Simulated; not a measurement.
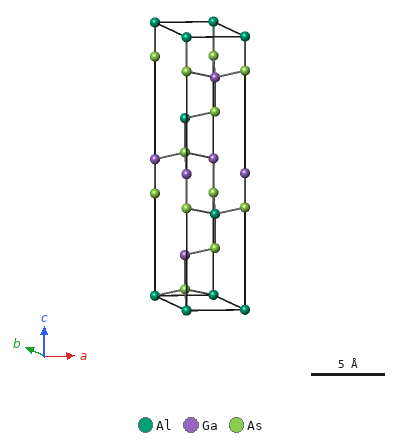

**Figure 1.** The input geometry (ball-and-stick view of the cell of the calculation, seen at an oblique angle).

# Single-point calculation, with input and output: AlGaAs$_{2}$

AlGaAs$_{2}$ (R3m, 12 atoms in the cell), computed with DFT PBE, scalar-relativistic, plane waves, PAW, no spin polarisation.

The structure derives from a Materials Project entry. It belongs to a series of runs on one base structure; here: band edges sought over the zone.

## Input file
```yaml
crystal:
  lattice:
    - [4.0571817206, 0.0, 0.0]
    - [-2.0285908603, 3.5136224378, 0.0]
    - [0.0, 0.0, 19.8717244159]
  atoms:
    - { symbol: Al, position: [0.0, 0.0, 0.0002654129] }
    - { symbol: Al, position: [0.6666666667, 0.3333333333, 0.3335987462] }
    - { symbol: Al, position: [0.3333333333, 0.6666666667, 0.6669320795] }
    - { symbol: Ga, position: [0.3333333333, 0.6666666667, 0.1665005009] }
    - { symbol: Ga, position: [0.0, 0.0, 0.4998338343] }
    - { symbol: Ga, position: [0.6666666667, 0.3333333333, 0.8331671676] }
    - { symbol: As, position: [0.6666666667, 0.3333333333, 0.2086947043] }
    - { symbol: As, position: [0.3333333333, 0.6666666667, 0.0412050486] }
    - { symbol: As, position: [0.3333333333, 0.6666666667, 0.5420280376] }
    - { symbol: As, position: [0.0, 0.0, 0.3745383819] }
    - { symbol: As, position: [0.0, 0.0, 0.875361371] }
    - { symbol: As, position: [0.6666666667, 0.3333333333, 0.7078717152] }
basis:
  ecutwfc: 420
kpoints:
  mp_grid: { grid: [12, 12, 2] }
  band_path: { path: [VBM, CBM], npoints: 2 }
hamiltonian:
  xc: pbe
scf:
  occupations: { method: gaussian, width: 0.02 }
output:
  forces: true
  stress: true
  eigenvalues: true
checkpoint:
  read: start.run
  write: ck
  compress: false
  write_wavefunctions: false
  write_every: 100000
```

Run on 1 thread of Arm Neoverse V2, 112 GiB of memory available, shared host.

Run as:
```bash
dft run input.yaml --threads 1 --pin off --max-ram 2560MiB --backend cpu --events-out ev --progress --plain --runs-dir out
```

## What the program printed
```
Engine: dft, aarch64-unknown-linux-gnu
Pseudopotentials: kind: paw
Pseudopotential: Al, paw, valence charge 3, recommended cutoff 420 eV (normal), Al.paw
Pseudopotential: Ga, paw, valence charge 13, recommended cutoff 420 eV (normal), Ga.paw
Pseudopotential: As, paw, valence charge 15, recommended cutoff 420 eV (normal), As.paw
Functional definition: PBE
  parameter kappa = 0.804
  parameter beta = 0.06672455060314922
  exchange = pbe_x(kappa = kappa, mu = beta*pi^2/3)
  correlation = pbe_c(beta = beta)
Crystal: 12 atoms, lattice volume = 283.279 Å³
Basis set: ecut = 420 eV, 5539 PW (Γ), exchange–correlation on 60×60×270 points (8 copies of the dense FFT grid, shifted against one another)
Bands: 83, of which v1, the nominal top of the filled ones, is band 69 counted from 1 (68 counted from 0)
Symmetry: 18 space group operations
Space group: R3m (ITA 160), of the structure as read, at distance tolerance 6.6e-5 Å
k-points: 38 of 288 (time reversal used)
Non-local potential: Al, projectors of the file, l = 0: 2, l = 1: 2, l = 2: 1
Non-local potential: Ga, projectors of the file, l = 0: 2, l = 1: 2, l = 2: 3, l = 3: 1
Non-local potential: As, projectors of the file, l = 0: 2, l = 1: 2, l = 2: 3, l = 3: 1
PAW form: soft (Blöchl's): semilocal exchange-correlation on the pseudo side does not see the compensation charge
PAW one-centre angular grid: Al, 110 points (default); XC on 64 Gauss nodes
PAW one-centre angular grid: Ga, 590 points (default); XC on 64 Gauss nodes
PAW one-centre angular grid: As, 590 points (default); XC on 64 Gauss nodes
Initial density: read from a saved state, or passed on in memory by an earlier SCF of this step, an earlier step, the calling program or the single point that the run made first
Stability of the state it starts from, as read at its close in the unpolarized treatment: not read negative (Ritz values of 1 − χ₀K, real part plus size of imaginary part, from 0.90 to 1.1, by its mixing steps under the symmetry group of the SCF that read it)
Initial wavefunctions: pseudopotential atomic-orbital guess
Functional: x = pbe(κ = 0.804, μ = 0.2195149727645171), c = pbe(β = 0.06672455060314922)
iter 1 solved again at ethr=1.51e-7 eV; its pass at ethr=3.10e-3 eV (dr2=2.08e-4 eV) is discarded
SCF iter   1: F=—  HF=-42103.396344 eV  |F-HF|=—  |Δ(HF+E_count)|=         —  Δρ=1.12e-6  dr2=3.07e-9  ethr=1.51e-7  ⟨swp⟩=3.1  Hψ=19002  notcnv=0
eigensolver tolerance schedule: the retry pair's looser diagonalisation over-reported the residual by 67804.65 of it (diagonalisation noise at an unbounded share of the residual, at the tolerance the schedule requests for it); recorded, not acted on — ethr = c·dr2/N_el stays at c = 1.0e-1
preconditioner: auto → Resta (q_TF=auto, 2.420 Å⁻¹)  ε∞=3.5  [insulator: Δε(μ)=0.683 eV  Ē_g=12.268 eV  σ=0.020 eV  W_gap=1.00  n_scr=80 (ndim 8)  ℏωp=19.5 eV  f_vac=0.039  D(μ)=0.00/eV (n_scr^D=0)  ε∞_Penn≈3.5]
SCF iter   2: F=—  HF=-42103.396381 eV  |F-HF|=—  |Δ(HF+E_count)|=   3.77e-5  Δρ=1.05e-6  dr2=3.18e-9  ethr=2.23e-12  ⟨swp⟩=6.7  Hψ=13140  notcnv=0
SCF iter   3: F=-42103.396381 eV  HF=-42103.396381 eV  |F-HF|=1.61e-9  |Δ(HF+E_count)|=  8.73e-10  Δρ=5.66e-7  dr2=9.51e-10  ethr=2.23e-12  ⟨swp⟩=1.8  Hψ=9233  notcnv=0
SCF 1 converged in 3 iterations: F = -42103.396381 eV  dr2 = 9.51e-10
  greatest PAW one-centre occupation: 0.999 electrons in one spin orbital (limit 2), on the As atom at site 10 (counted from 0), in its partial waves of l = 2
NSCF: frozen V_eff on 34 k-points
NSCF: frozen V_eff on 34 k-points
NSCF: frozen V_eff on 34 k-points
NSCF: frozen V_eff on 34 k-points
NSCF: frozen V_eff on 10 k-points
NSCF: frozen V_eff on 11 k-points
NSCF: frozen V_eff on 6 k-points
NSCF: frozen V_eff on 4 k-points
NSCF: frozen V_eff on 4 k-points
NSCF: frozen V_eff on 4 k-points
NSCF: frozen V_eff on 4 k-points
NSCF: frozen V_eff on 3 k-points
SCF converged after 3 iterations
Free energy (F): -42103.396381 eV
Harris-Foulkes:  -42103.396381 eV  (|F-HF|=1.61e-9)
Internal energy: -42103.396381 eV  (E = F + TS)
E sigma→0 (E₀):  -42103.396381 eV
Fermi energy:    7.117039 eV
--- Per-component energies (eV) ---
  E_band       = -1817.688039
  E_kinetic    = 1031.778121
  E_local      = -19390.342815  (includes V_loc(G=0)·N_el)
  E_nonlocal   = -2716.985197
  E_hartree    = 9924.398485
  E_xc         = -799.241624
  E_vxc        = -733.173691  (∫ρ·V_xc dr)
  E_paw        = -18382.888443  (= ΣΔE_a)
  E_vpaw       = 142.238094  (= ΣTr[D̂ρ^β])
  E_aug_tail   = -0.000311  (compensation charges beyond the density's cutoff)
  E_ewald      = -11770.114599
  E_smearing   = -0.000000  (= −TS)
  E_closure    = 0.000000  (closes the sum)
  Σ components = -42103.396381   (vs F -42103.396381, Δ=0.00e0)
--- Forces (eV/Å), atoms counted from 1 ---
  atom   1  Al     0.00000000    -0.00000000    -0.00037202
  atom   2  Al     0.00000000    -0.00000000    -0.00037202
  atom   3  Al     0.00000000    -0.00000000    -0.00037202
  atom   4  Ga     0.00000000    -0.00000000     0.00118100
  atom   5  Ga    -0.00000000    -0.00000000     0.00118100
  atom   6  Ga     0.00000000    -0.00000000     0.00118100
  atom   7  As     0.00000000     0.00000000    -0.00170514
  atom   8  As    -0.00000000     0.00000000     0.00089444
  atom   9  As     0.00000000     0.00000000    -0.00170514
  atom  10  As    -0.00000000     0.00000000     0.00089444
  atom  11  As     0.00000000     0.00000000    -0.00170514
  atom  12  As    -0.00000000     0.00000000     0.00089444
  max |Σ_I F_I| component: 5.17e-6 eV/Å
--- Stress (GPa, compression-positive) ---
        0.004516       0.000000       0.000000
        0.000000       0.004516      -0.000000
        0.000000      -0.000000      -0.002884
  P = ⅓ Tr σ = 0.0020 GPa (0.020 kbar)
--- Band table (eV; the first three rows and the last of 38) ---
  k-point 0: bands = ["-28.0433", "-28.0433", "-28.0433", "-28.0433", "-28.0433", "-28.0433", "-28.0202", "-28.0202", "-28.0202", "-28.0198", "-28.0198", "-28.0198", "-28.0198", "-28.0198", "-28.0198", "-27.9125", "-27.9125", "-27.9125", "-27.9011", "-27.9011", "-27.9011", "-27.9011", "-27.9011", "-27.9011", "-27.8836", "-27.8836", "-27.8836", "-27.8836", "-27.8836", "-27.8836", "-7.7826", "-7.7826", "-7.7819", "-7.7402", "-7.7402", "-7.7402", "-7.7402", "-7.7402", "-7.7402", "-7.6827", "-7.6827", "-7.6827", "-7.6827", "-7.6827", "-7.6827", "-5.2770", "-5.0138", "-5.0138", "-4.2648", "-4.2648", "-3.7826", "0.8642", "1.9374", "1.9374", "4.4247", "4.4247", "5.8072", "5.8072", "5.9653", "5.9653", "5.9653", "5.9653", "6.4970", "6.4970", "6.4970", "6.4970", "6.7444", "6.7752", "6.7752", "7.4585", "8.1963", "8.1963", "8.5229", "9.0194", "9.0194", "10.7409", "10.7413", "10.7413", "11.1934", "11.1934", "11.1934", "11.1934", "11.3922"]
  k-point 1: bands = ["-28.0433", "-28.0433", "-28.0433", "-28.0433", "-28.0433", "-28.0433", "-28.0202", "-28.0202", "-28.0202", "-28.0198", "-28.0198", "-28.0198", "-28.0198", "-28.0198", "-28.0198", "-27.9125", "-27.9125", "-27.9125", "-27.9011", "-27.9011", "-27.9011", "-27.9011", "-27.9011", "-27.9011", "-27.8836", "-27.8836", "-27.8836", "-27.8836", "-27.8836", "-27.8836", "-7.7829", "-7.7821", "-7.7821", "-7.7402", "-7.7402", "-7.7402", "-7.7402", "-7.7402", "-7.7402", "-7.6827", "-7.6827", "-7.6827", "-7.6827", "-7.6827", "-7.6827", "-5.2086", "-5.2086", "-4.8042", "-4.5385", "-3.9292", "-3.9292", "1.1606", "1.1606", "2.7766", "3.4029", "5.7607", "5.7607", "5.8494", "5.8494", "5.8494", "5.8494", "6.0682", "6.0682", "6.3573", "6.3573", "6.6911", "6.6911", "6.6911", "6.6911", "7.9452", "7.9452", "8.2958", "8.7943", "8.7943", "8.9875", "10.8479", "10.8479", "10.8833", "10.8833", "10.8833", "10.8833", "11.3769", "11.3769"]
  k-point 2: bands = ["-28.0433", "-28.0433", "-28.0433", "-28.0433", "-28.0433", "-28.0433", "-28.0202", "-28.0202", "-28.0202", "-28.0198", "-28.0198", "-28.0198", "-28.0198", "-28.0198", "-28.0198", "-27.9124", "-27.9124", "-27.9124", "-27.9011", "-27.9011", "-27.9011", "-27.9011", "-27.9011", "-27.9011", "-27.8836", "-27.8836", "-27.8836", "-27.8835", "-27.8835", "-27.8835", "-7.7830", "-7.7830", "-7.7821", "-7.7419", "-7.7417", "-7.7416", "-7.7386", "-7.7386", "-7.7386", "-7.6835", "-7.6835", "-7.6835", "-7.6826", "-7.6826", "-7.6825", "-5.2135", "-4.9525", "-4.9518", "-4.2136", "-4.2125", "-3.7375", "0.9021", "1.9414", "1.9445", "4.2834", "4.3148", "5.2684", "5.3278", "5.6053", "5.7070", "5.7161", "5.8590", "5.9382", "5.9748", "6.2369", "6.2410", "6.5949", "6.6411", "6.6792", "8.2211", "8.7296", "8.7526", "9.0135", "9.4243", "9.4898", "10.4837", "10.6855", "10.9132", "10.9355", "10.9396", "11.0905", "11.2099", "11.2288"]
  k-point 37: bands = ["-28.0428", "-28.0428", "-28.0428", "-28.0426", "-28.0426", "-28.0426", "-28.0201", "-28.0201", "-28.0201", "-28.0200", "-28.0200", "-28.0200", "-28.0195", "-28.0195", "-28.0195", "-27.9117", "-27.9117", "-27.9117", "-27.9014", "-27.9014", "-27.9014", "-27.9012", "-27.9012", "-27.9012", "-27.8830", "-27.8830", "-27.8830", "-27.8828", "-27.8828", "-27.8828", "-7.8046", "-7.8046", "-7.8046", "-7.7420", "-7.7420", "-7.7420", "-7.7228", "-7.7228", "-7.7228", "-7.6867", "-7.6867", "-7.6867", "-7.6847", "-7.6847", "-7.6847", "-3.4221", "-3.4221", "-3.4221", "-3.2686", "-3.2686", "-3.2686", "0.6846", "0.6846", "0.6846", "1.5932", "1.5932", "1.5932", "3.3240", "3.3240", "3.3240", "3.3895", "3.3895", "3.3895", "4.8854", "4.8854", "4.8854", "4.9012", "4.9012", "4.9012", "9.3771", "9.3771", "9.3771", "9.8966", "9.8966", "9.8966", "12.1148", "12.1148", "12.1148", "12.2963", "12.2963", "12.2963", "12.9856", "12.9856"]
```

## Results in brief

| quantity | value |
| --- | --- |
| outcome | converged |
| space group (tolerance 0.01 Å) | R3m (160) |
| electrons treated | 138 |
| free energy | −42103.3964 eV |
| Fermi energy | 7.117 eV |
| gap on the k-point mesh | 0.68 eV |
| gap on the band path | 0.68 eV |
| pressure | 0.00 GPa |
| largest force (length of the vector) | 0.002 eV/Å |
| wall time | 5 min |
| peak memory | 0.86 GiB |
